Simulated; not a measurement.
# The valence band of Cs2HgSe2 as photoemission sees it, part 2 of 2

Wanted: projected DOS of Cs2HgSe2, weighted into photoemission and X-ray emission spectra, at several levels of theory.

DFT, PBE, plane-wave PAW, default files, scalar-relativistic (the session's first sound run).

So far. Step 2 (The base run): At this level the gap is 2.00 eV on the path.

## 3. With spin–orbit coupling

This step: DFT, PBE, plane-wave PAW, default files, with spin-orbit coupling.

Spin–orbit coupling splits and shifts levels of heavy atoms, so the bands are solved again with spinors.

Input file input.yaml:

```yaml
crystal:
  lattice:
    - [8.1849, 0.0, 0.0]
    - [0.0, 10.3302, 0.0]
    - [0.0, 0.0, 4.7112]
  atoms:
    - { symbol: Hg, position: [0.0, 0.0, 0.0] }
    - { symbol: Hg, position: [0.5, 0.5, 0.0] }
    - { symbol: Cs, position: [0.10778, 0.33311, 0.5] }
    - { symbol: Cs, position: [0.89222, 0.66689, 0.5] }
    - { symbol: Cs, position: [0.60778, 0.16689, 0.5] }
    - { symbol: Cs, position: [0.39222, 0.83311, 0.5] }
    - { symbol: Se, position: [0.26975, 0.09445, 0.0] }
    - { symbol: Se, position: [0.73025, 0.90555, 0.0] }
    - { symbol: Se, position: [0.76975, 0.40555, 0.0] }
    - { symbol: Se, position: [0.23025, 0.59445, 0.0] }
kpoints:
  mp_grid: { grid: [4, 4, 6] }
  band_path:
    path:
      - [0.0, 0.0, 0.0]
      - [0.5, 0.0, 0.0]
      - [0.5, 0.5, 0.0]
      - [0.0, 0.5, 0.0]
      - [0.0, 0.0, 0.0]
      - [0.0, 0.0, 0.5]
      - [0.5, 0.0, 0.5]
      - [0.5, 0.5, 0.5]
      - [0.0, 0.5, 0.5]
      - [0.0, 0.0, 0.5]
    npoints: 10
scf:
  occupations: { method: fermi_dirac, width: 0.02 }
  n_extra_bands: 48
hamiltonian:
  xc: pbe
  pseudopotentials: { kind: paw_fr }
output:
  forces: true
  stress: true
  dos:
    projected: true
    de: 0.05
    e_range: [-28, 12]
    nscf_kmesh: { grid: [6, 4, 8] }
    method: { smearing: { sigma: 0.08, scheme: gaussian } }
  fatbands: true
magnetization:
  noncollinear: true
  spin_orbit: true
```

Run with:

```sh
> dft run input.yaml --threads 4 --pin off --max-ram 8192MiB --backend cpu --events-out ev --progress --plain --runs-dir out
```

Numbers of over 12 decimals in the logs are rounded to 6 here.

The program printed:

```text
scf.n_extra_bands = 48 over 140 filled bands (N_el = 140.0): the run solves 188 bands
Engine: dft, aarch64-unknown-linux-gnu
Pseudopotentials: kind: paw_fr
Pseudopotential: Hg, paw_fr, valence charge 20, recommended cutoff 420 eV (normal), Hg.paw#standard-fr
Pseudopotential: Cs, paw_fr, valence charge 9, recommended cutoff 420 eV (normal), Cs.paw#standard-fr
Pseudopotential: Se, paw_fr, valence charge 16, recommended cutoff 420 eV (normal), Se.paw#standard-fr
Functional definition: PBE
  parameter kappa = 0.804
  parameter beta = 0.066725
  exchange = pbe_x(kappa = kappa, mu = beta*pi^2/3)
  correlation = pbe_c(beta = beta)
non-collinear run that drives no moment, with spin-orbit: no starting moment large enough to seed its density (crystal.atoms[].spin), no starting occupations that ask for one, no magnetisation constraint and no magnetic field, so the semilocal B_xc is pinned to zero
Crystal: 10 atoms, lattice volume = 398.340 Å³
Basis set: ecut = 420 eV, 7743 PW (Γ), exchange–correlation on 120×144×64 points (8 copies of the dense FFT grid, shifted against one another)
Bands: 188, of which v1, the nominal top of the filled ones, is band 140 counted from 1 (139 counted from 0)
Symmetry: 8 space group operations + 8 with time reversal
Magnetic group: BNS 55.354 (UNI 452), of the structure as read, at distance tolerance 7.4e-5 Å
k-points: 36 of 96
Projection manifold: j_resolved (fully-relativistic pseudo-atomic orbitals)
Non-local potential: Hg, projectors of the file, l = 0: 3, l = 1: 4, l = 2: 4, l = 3: 2
Non-local potential: Cs, projectors of the file, l = 0: 3, l = 1: 4, l = 2: 4, l = 3: 4
Non-local potential: Se, projectors of the file, l = 0: 2, l = 1: 4, l = 2: 6, l = 3: 2
PAW form: soft (Blöchl's): semilocal exchange-correlation on the pseudo side does not see the compensation charge
PAW one-centre angular grid: Hg, 590 points (default); XC on 64 Gauss nodes
PAW one-centre angular grid: Cs, 194 points (default); XC on 64 Gauss nodes
PAW one-centre angular grid: Se, 590 points (default); XC on 96 Gauss nodes
Initial density: superposition of atomic densities (chi_scale 0.1, normalization cell, long waves kept (reshape's long-wave potential 0.00 eV rms))
Initial wavefunctions: pseudopotential atomic-orbital guess
Functional: x = pbe(κ = 0.804, μ = 0.219515), c = pbe(β = 0.066725)
SCF iter   1: F=—  HF=-72300.241158 eV  |F-HF|=—  |Δ(HF+E_count)|=         —  Δρ=4.00e-2  dr2=1.70e1  dr2_m=0.00e0 (ungated)  ethr=3.10e-3  |M|=0.00e0 ∫|m|=0.00e0 μB  |m|>n=0.0e0 m-floor=0.0e0 τ_xc=0.0e0  β_m=0.30  ⟨swp⟩=7.9  Hψ=16946  notcnv=0  defer=696
preconditioner: auto → Resta (q_TF=auto, 2.292 Å⁻¹)  ε∞=3.5  [insulator: Δε(μ)=1.740 eV  Ē_g=10.275 eV  σ=0.020 eV  W_gap=1.00  n_scr=76 (ndim 8)  ℏωp=16.2 eV  f_vac=0.020  D(μ)=0.00/eV (n_scr^D=0)  ε∞_Penn≈3.5]
spin=Noncollinear: Resta preconditioning applied to the charge; magnetization (m_x, m_y, m_z) channels mix plain (no charge-response kernel on spin).
SCF iter   2: F=—  HF=-72296.703614 eV  |F-HF|=—  |Δ(HF+E_count)|=    3.54e0  Δρ=2.44e-2  dr2=6.52e0  dr2_m=0.00e0 (ungated)  ethr=3.10e-3  |M|=0.00e0 ∫|m|=0.00e0 μB  |m|>n=0.0e0 m-floor=0.0e0 τ_xc=0.0e0  β_m=0.52  ⟨swp⟩=2.9  Hψ=4832  notcnv=0  defer=1514
SCF iter   3: F=—  HF=-72294.257674 eV  |F-HF|=—  |Δ(HF+E_count)|=    2.45e0  Δρ=6.75e-3  dr2=3.97e-1  dr2_m=0.00e0 (ungated)  ethr=3.10e-3  |M|=0.00e0 ∫|m|=0.00e0 μB  |m|>n=0.0e0 m-floor=0.0e0 τ_xc=0.0e0  β_m=0.63  ⟨swp⟩=3.9  Hψ=5690  notcnv=0  defer=1496
SCF iter   4: F=—  HF=-72294.105901 eV  |F-HF|=—  |Δ(HF+E_count)|=   1.52e-1  Δρ=2.18e-3  dr2=3.45e-2  dr2_m=0.00e0 (ungated)  ethr=2.84e-4  |M|=0.00e0 ∫|m|=0.00e0 μB  |m|>n=0.0e0 m-floor=0.0e0 τ_xc=0.0e0  β_m=0.75  ⟨swp⟩=3.1  Hψ=5456  notcnv=0  defer=1494
SCF iter   5: F=—  HF=-72294.109030 eV  |F-HF|=—  |Δ(HF+E_count)|=   3.13e-3  Δρ=6.85e-4  dr2=3.18e-3  dr2_m=0.00e0 (ungated)  ethr=2.47e-5  |M|=0.00e0 ∫|m|=0.00e0 μB  |m|>n=0.0e0 m-floor=0.0e0 τ_xc=0.0e0  β_m=0.81  ⟨swp⟩=2.3  Hψ=4109  notcnv=0  defer=1494
SCF iter   6: F=—  HF=-72294.111014 eV  |F-HF|=—  |Δ(HF+E_count)|=   1.98e-3  Δρ=3.39e-4  dr2=6.88e-4  dr2_m=0.00e0 (ungated)  ethr=2.27e-6  |M|=0.00e0 ∫|m|=0.00e0 μB  |m|>n=0.0e0 m-floor=0.0e0 τ_xc=0.0e0  β_m=0.74  ⟨swp⟩=2.0  Hψ=4986  notcnv=0  defer=1494
SCF iter   7: F=—  HF=-72294.111203 eV  |F-HF|=—  |Δ(HF+E_count)|=   1.89e-4  Δρ=9.61e-5  dr2=3.98e-5  dr2_m=0.00e0 (ungated)  ethr=4.91e-7  |M|=0.00e0 ∫|m|=0.00e0 μB  |m|>n=0.0e0 m-floor=0.0e0 τ_xc=0.0e0  β_m=0.87  ⟨swp⟩=2.0  Hψ=4899  notcnv=0  defer=1494
SCF iter   8: F=—  HF=-72294.111393 eV  |F-HF|=—  |Δ(HF+E_count)|=   1.90e-4  Δρ=2.38e-5  dr2=4.13e-6  dr2_m=0.00e0 (ungated)  ethr=2.85e-8  |M|=0.00e0 ∫|m|=0.00e0 μB  |m|>n=0.0e0 m-floor=0.0e0 τ_xc=0.0e0  β_m=0.89  ⟨swp⟩=2.0  Hψ=4283  notcnv=0  defer=1494
SCF iter   9: F=—  HF=-72294.111398 eV  |F-HF|=—  |Δ(HF+E_count)|=   5.18e-6  Δρ=8.39e-6  dr2=4.34e-7  dr2_m=0.00e0 (ungated)  ethr=2.95e-9  |M|=0.00e0 ∫|m|=0.00e0 μB  |m|>n=0.0e0 m-floor=0.0e0 τ_xc=0.0e0  β_m=0.95  ⟨swp⟩=2.1  Hψ=3975  notcnv=0  defer=1494
SCF iter  10: F=-72294.111399 eV  HF=-72294.111399 eV  |F-HF|=1.53e-8  |Δ(HF+E_count)|=   4.03e-7  Δρ=1.38e-6  dr2=1.21e-8  dr2_m=0.00e0 (ungated)  ethr=7.14e-11  |M|=0.00e0 ∫|m|=0.00e0 μB  |m|>n=0.0e0 m-floor=0.0e0 τ_xc=0.0e0  ⟨swp⟩=13.8  Hψ=19956  notcnv=0
SCF 1 converged in 10 iterations: F = -72294.111399 eV  dr2 = 1.21e-8
[...]
NSCF: frozen V_eff on 91 k-points
```

It took 17 min on 4 threads of Arm Neoverse V2, shared host; peak memory 5.7 GiB.

The run was cut off at the time limit after its SCF cycle had converged; no result of it is taken.

## 4. With r²SCAN

This step: DFT, r2SCAN, plane-wave PAW, default files, scalar-relativistic.

The run is repeated with r²SCAN on the same cell, to see how much the levels hang on the functional.

input.yaml: that of step 3 with these lines changed.

```diff
@@ -33,6 +33,6 @@
   occupations: { method: fermi_dirac, width: 0.02 }
-  n_extra_bands: 48
+  n_extra_bands: 24
 hamiltonian:
-  xc: pbe
-  pseudopotentials: { kind: paw_fr }
+  xc: r2scan
+  pseudopotentials: { kind: paw }
 output:
@@ -45,6 +45,2 @@
     nscf_kmesh: { grid: [6, 4, 8] }
-    method: { smearing: { sigma: 0.08, scheme: gaussian } }
   fatbands: true
-magnetization:
-  noncollinear: true
-  spin_orbit: true
```

The program printed:

```text
[...]
Crystal: 10 atoms, lattice volume = 398.340 Å³
Basis set: ecut = 500 eV, 10101 PW (Γ), exchange–correlation on 240×320×144 points (64 copies of the dense FFT grid, shifted against one another)
Bands: 94, of which v1, the nominal top of the filled ones, is band 70 counted from 1 (69 counted from 0)
Symmetry: 8 space group operations
[...]
k-points: 36 of 96
[...]
SCF iter   1: F=—  HF=-72322.260895 eV  |F-HF|=—  |Δ(HF+E_count)|=         —  Δρ=4.17e-3  dr2=8.12e-2  dr2_τ=5.28e-2  ethr=1.77e-3  ⟨swp⟩=7.4  Hψ=15478  notcnv=0  defer=259
[...]
SCF iter   7: F=-72322.308856 eV  HF=-72322.308856 eV  |F-HF|=3.73e-9  |Δ(HF+E_count)|=   6.01e-7  Δρ=3.08e-6  dr2=7.99e-8  dr2_τ=4.49e-9  ethr=7.14e-11  ⟨swp⟩=14.1  Hψ=19240  notcnv=0
SCF 1 converged in 7 iterations: F = -72322.308856 eV  dr2 = 7.99e-8
[...]
NSCF: frozen V_eff on 91 k-points
[...]
SCF converged after 7 iterations
Free energy (F): -72322.308856 eV
[...]
Internal energy: -72322.308856 eV  (E = F + TS)
E sigma→0 (E₀):  -72322.308856 eV
Fermi energy:    6.203816 eV
[...]
--- Forces (eV/Å), atoms counted from 1 ---
  atom   1  Hg     0.00000000    -0.00000000     0.00000000
  atom   2  Hg     0.00000000     0.00000000     0.00000000
  atom   3  Cs    -0.00969542     0.00132353     0.00000000
  atom   4  Cs     0.00969542    -0.00132353     0.00000000
  atom   5  Cs    -0.00969542    -0.00132353     0.00000000
  atom   6  Cs     0.00969542     0.00132353     0.00000000
  atom   7  Se     0.18038291     0.07512402     0.00000000
  atom   8  Se    -0.18038291    -0.07512402     0.00000000
  atom   9  Se     0.18038291    -0.07512402     0.00000000
  atom  10  Se    -0.18038291     0.07512402     0.00000000
  max |Σ_I F_I| component: 5.55e-17 eV/Å
--- Stress (GPa, compression-positive) ---
        1.316088       0.000000       0.000000
        0.000000       0.804365       0.000000
        0.000000       0.000000       0.757522
  P = ⅓ Tr σ = 0.9593 GPa (9.593 kbar)
--- Band table (eV; the first three rows and the last of 36) ---
  k-point 0: bands = [... 66 lower, 4.6357, 4.8064, 4.9416, 4.9743, 7.3538, 8.1450, 8.4301, 9.0099, ... 20 higher]
  k-point 1: bands = [... 66 lower, 4.4814, 4.6635, 4.8056, 4.8165, 7.5512, 8.2289, 8.2720, 9.1107, ... 20 higher]
  k-point 2: bands = [... 66 lower, 4.4104, 4.5448, 4.5533, 4.5673, 7.8575, 8.1023, 8.2996, 8.6159, ... 20 higher]
  k-point 35: bands = [... 66 lower, 4.3357, 4.3357, 4.8999, 4.8999, 7.6492, 7.6492, 8.5065, 8.5065, ... 20 higher]
```

Run time: 2.4 min. Hardware: 4 threads; peak memory 3.1 GiB.

Numbers from this step:

```
free energy                                    : -72322.3089 eV
Fermi energy                                   : 6.204 eV
pressure                                       : 0.9593 GPa
gap on the k-mesh                              : 2.350 eV
share of occupied states in no projected shell : 0.0082 of the occupied states in the window
gap on the path                                : 2.345 eV
least direct gap on the path                   : 2.380 eV
valence top on path                            : 0.0054 eV
```

Electronic bands along the path, in eV, zero at the valence-band maximum; v1 is the highest filled band, c1 the lowest empty one:

```
point     v4     v3     v2     v1    c1    c2    c3    c4
    Γ  -0.37  -0.20  -0.06  -0.03  2.35  3.14  3.43  4.01
    X  -0.10  -0.10   0.00   0.00  2.86  2.86  3.69  3.69
    S  -0.20  -0.20  -0.02  -0.02  3.24  3.24  3.25  3.25
    Y  -0.51  -0.51  -0.04  -0.04  2.79  2.79  3.75  3.75
    Γ  -0.37  -0.20  -0.06  -0.03  2.35  3.14  3.43  4.01
    Z  -0.70  -0.58  -0.55  -0.31  3.03  3.08  3.17  3.30
    U  -0.59  -0.59  -0.10  -0.10  2.69  2.69  3.00  3.00
    R  -0.67  -0.67  -0.10  -0.10  2.65  2.65  3.50  3.50
    T  -0.59  -0.59  -0.42  -0.42  3.06  3.06  3.29  3.29
    Z  -0.70  -0.58  -0.55  -0.31  3.03  3.08  3.17  3.30
```

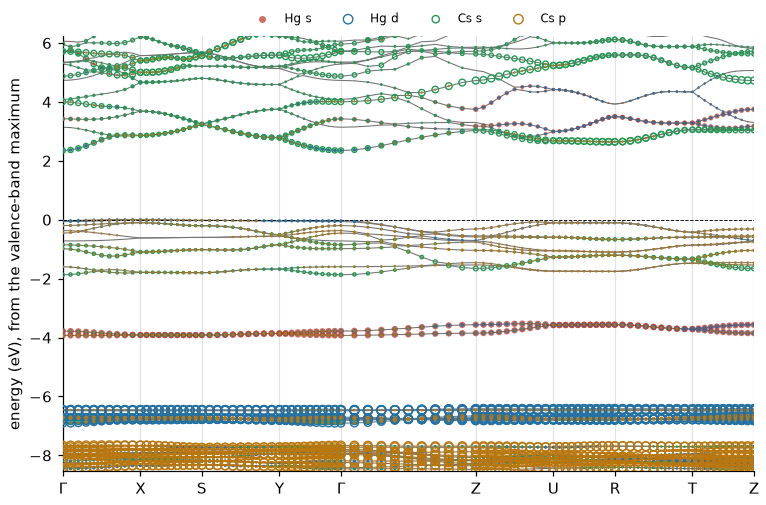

Electronic bands along the path; dots are coloured as in the legend, and their area grows with the weight.

Side by side:

```
                         quantity  this run  base run  difference
             gap on the path (eV)    2.3448    1.9985       0.346
least direct gap on the path (eV)    2.3795    2.0316       0.348
           gap on the k-mesh (eV)    2.3502    2.0045       0.346
```

The two runs differ clearly in the gap on the path: 2.34 eV against 2.00 eV.

At this level the gap is 2.34 eV on the path.

## 5. Results

```yaml
least_gap_on_the_mesh_and_the_path: 2.00 eV
strongest_listed_peak_within_13_ev_of_the_zero_at_1486p7_ev: 6.5 eV binding, mostly Hg 5d
strongest_listed_peak_within_13_ev_of_the_zero_at_21p2_ev: 7.8 eV binding, mostly Cs 5p
hg_5d_centre_of_the_filled_part: -6.42 eV (9.9 states an atom)
pbe_88_s_on_4_threads: gap 2.00 eV, highest Al Kα peak within 13 eV at 6.5 eV (Hg 5d)
r2scan_2p4_min_on_4_threads: gap 2.34 eV, highest Al Kα peak within 13 eV at 6.6 eV (Hg 5d)
```

Cs2HgSe2 is an insulator or semiconductor at the base level (gap 2.00 eV), and its valence spectrum changes with photon energy as the shells' cross sections do. At 21.2 eV the valence spectrum has its highest listed peaks within 9.75 eV at 0.3 eV (Se 4p), 1.0 eV (Se 4p) and 7.8 eV (Cs 5p). At 1486.7 eV the valence spectrum has its highest listed peaks within 13 eV at 6.5 eV (Hg 5d) and 7.8 eV (Cs 5p). The shell named is the one with most of the intensity, cross sections included, not always the one with most states there. In the main run, from 1486.7 eV towards hard X-rays the Cs 5s share grows by 11 points, as its cross section falls more slowly with photon energy than those of the shells it gains on. With r²SCAN, the gap on the path moves from 2.00 to 2.34 eV. At 21.2 eV the area is led by Cs 5p (65 %), at 9251.7 eV by Hg 5d (32 %). These are Kohn–Sham levels; self-energy shifts and satellites are missing. Semilocal functionals underbind filled localised shells, so the Hg 5d peak should lie deeper in a measurement, and spin–orbit coupling splits d and f lines of heavy atoms. Each run has its own recipe for the spectra (widths, photon energies, in some runs the light), so peak heights and places can differ between runs for that reason too. Semilocal Kohn–Sham gaps are too small as a rule. Runs of this task that aren't shown: a run on the same cell and settings as one shown. Spin–orbit coupling is left out, which matters for the heavy atoms here.

[Logs are printed without paths, hosts, clocks, repeated set-up lines and the standing remarks that a program may print on its own settings, such as how far it seeks lower states.]

[Hosts, paths, dates, database ids (printed as entryN), source tags and the programs' standing remarks are cut or masked in the printed files.]

[Maps of the electrostatic potential energy from the program leave out the sawtooth potential of an applied field or a dipole correction, so their vacuum need not be flat; work functions include it.]

[Peak lists hold at most the 14 tallest peaks of each spectrum; further lines can be left out.]
